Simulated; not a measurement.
# From density of states to photoemission: Bi₂Te₃

Tellurobismuthite (Bi₂Te₃) in the trigonal space group R3̄m; a = 4.386 Å and c = 30.497 Å. Computed with r²SCAN (a plane-wave cutoff of 500 eV and 8 × 8 × 8 k-points); the density of states was taken on 10 × 10 × 10 k-points. Each shell's density of states is weighted with its atomic cross section and its angular factor (linearly polarised light, analyser at 10°) and broadened (Gaussian of 0.1 eV, Lorentzian of 0.05 eV growing by 0.03 eV per eV of depth).

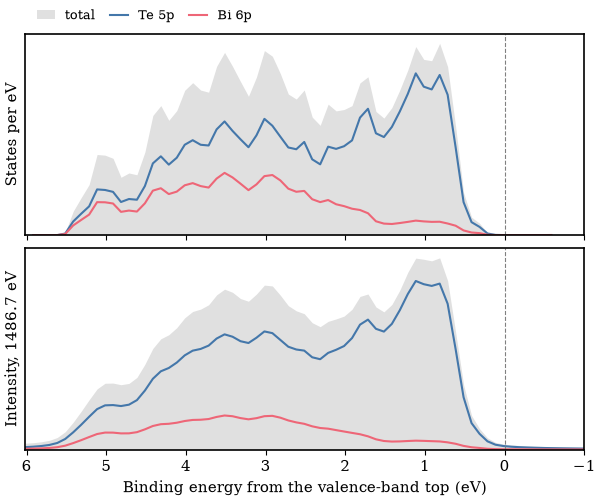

Of the filled states in the plot 26 % are Bi 6p, but they give 16 % of the intensity that these states yield at 1486.7 eV, since their cross section per electron is small. In the plot the spectrum peaks at 0.8 eV (Te 5p, 87 %), 1.7 eV (Te 5p, 84 %), 3.0 eV (Te 5p, 72 %) and 3.5 eV (Te 5p, 72 %). Other strong lines lie outside the plot: Te 5s at 11.2 eV and Bi 5d at 24.1 eV. Measured levels of such inner shells lie deeper. Spin–orbit coupling, left out here, splits the Bi 5d line.

The levels are Kohn–Sham ones, so measured peaks can lie elsewhere, and satellites and background are missing. Spin–orbit coupling is left out. It splits the 6p states of Bi by over 1 eV, so the real states there look different.

Measured cost: 29 s on 4 threads of AMD EPYC 9R14 (Zen 4), shared host (SCF, fields at the nuclei and DOS, r2SCAN, Bi2Te3, 5 atoms, k-mesh 8×8×8, cutoff 500 eV, dense mesh 10×10×10).
